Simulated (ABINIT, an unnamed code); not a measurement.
In doubt: one-shot GW on d or f shells is unsure (unnamed code), so the values of those runs are not to be relied on.

Two runs on Si3NiP4 (I-42m).

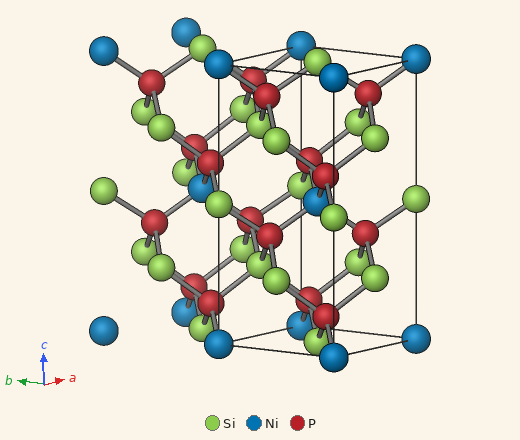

The structure (silicon green, nickel blue, phosphorus red). Bonds to atoms that aren't drawn are left out. 1×2×1 conventional cells are drawn. Some periodic images of atoms are drawn too.

```
Si Ni P
1.0
    -2.57990    2.57990    5.17500
     2.57990   -2.57990    5.17500
     2.57990    2.57990   -5.17500
Si Ni P
3 1 4
Direct
  0.50000 0.50000 0.00000
  0.25000 0.75000 0.50000
  0.75000 0.25000 0.50000
  0.00000 0.00000 0.00000
  0.63860 0.12420 0.00000
  0.87580 0.87580 0.51440
  0.12420 0.63860 0.00000
  0.36140 0.36140 0.48560
```

The cell and positions come from the Crystallography Open Database and are kept as given unless a step says otherwise.

The first (ABINIT, G0W0 on LDA, norm-conserving files, 4×4×4 mesh, 99 bands, screening to 98 eV, Godby-Needs plasmon pole) moved the gap on the mesh from 0.30 eV to 0.52 eV.

Q: What gap does the second give (unnamed code, G0W0 on LDA, norm-conserving files, 4×4×4 mesh, 99 bands, screening to 97.96 eV, Godby-Needs plasmon pole)?

0.53 eV, that is +0.01 eV from the first. The unnamed code solves the quasiparticle equation, where the first program linearises it; linearised, the unnamed code gives 0.530 eV. The starting gaps are 0.300 eV and 0.300 eV, so the corrections differ by +0.010 eV. No run here separates the causes.

In the G0W0 run levels were corrected at 2 k points alone, so a gap called «on the mesh» is the least over those, and an edge elsewhere would be missed.

The 4×4×4 mesh is coarse for this cell (its supercell is 25 Å along the shortest edge). The RPA ε∞ on it, from the LDA start, is 18.75 and 20.45; such meshes misread the long-range screening, most where the gap is narrow.

Measured cost of this study's runs, whether or not they are used above (LDA, Si3NiP4, 8 atoms, k-mesh 4×4×4), on shared hosts:

| program | run | cutoff | bands | empty bands | screening cutoff | frequencies | hardware | wall time |
| --- | --- | --- | --- | --- | --- | --- | --- | --- |
| unnamed code | G0W0 | 1224.5 eV | – | 74 | 98 eV | plasmon pole | 4 threads of Arm Neoverse V2 | 84 s |

Each time is that of one step. Some steps read the files of earlier runs, which need not all be listed here.

[Paths, hosts, dates, memory and timing lines, banners, echoed tables and standing remarks are left out of the program output.]

[Logs are printed without paths, hosts, clocks, repeated set-up lines and the standing remarks that a program may print on its own settings, such as how far it seeks lower states.]

[Runs of the session that timed out or met a known fault of the program may be left out.]

[Hosts, paths, dates, database ids (printed as entryN), source tags and the programs' standing remarks are cut or masked in the printed files.]

[G0W0 gaps are taken among the corrected bands and points alone; a level outside them can change the order at an edge.]

[Where the unnamed code stands beside ABINIT at settings called matched, ABINIT's density can come from a denser mesh and the files from another edition; pairs whose starting gaps differed by over 0.03 eV were left out, so agreement reads better than it is.]
